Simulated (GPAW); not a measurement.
# KCl: how losses change with momentum transfer

Sylvite (KCl), space group Fm3̄m (No. 225), a = 6.293 Å. GPAW computed the loss function with PBE in the random-phase approximation, with local fields, on 10 × 10 × 10 k-points and with Lorentzian lines of 0.30 eV full width. Each curve belongs to one momentum that the fast electron hands over, and is widened by a Gaussian of 0.8 eV, much as a spectrometer would do.

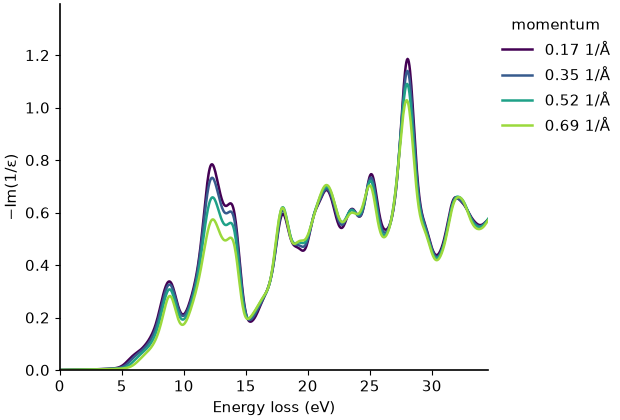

| momentum (1/Å) | highest point (eV) | its height |
| --- | --- | --- |
| 0.17 | 28.1 | 1.19 |
| 0.35 | 28.1 | 1.14 |
| 0.52 | 28.0 | 1.09 |
| 0.69 | 28.0 | 1.03 |

The highest point hardly moves, staying within 0.1 eV, while its height goes from 1.19 to 1.03. The momentum points along a body diagonal of the cube.

Small ripples in the curves can come from the mesh. PBE's too small a gap and the missing excitons shift and reshape the losses near the onset.

Measured cost of this study's runs, whether or not they are used above (GPAW, PBE, KCl, 2 atoms, cutoff 500 eV), all on 1 thread of Arm Neoverse V2, shared host:

| run | k-mesh | local-field cutoff | wall time |
| --- | --- | --- | --- |
| SCF | 6×6×6 | – | 4.6 s |
| states at fixed density | 10×10×10 | – | 97 s |
| loss spectrum | 10×10×10 | 50 eV | 79 s |

Each time is that of one step. Some steps read the files of earlier runs, which need not all be listed here.
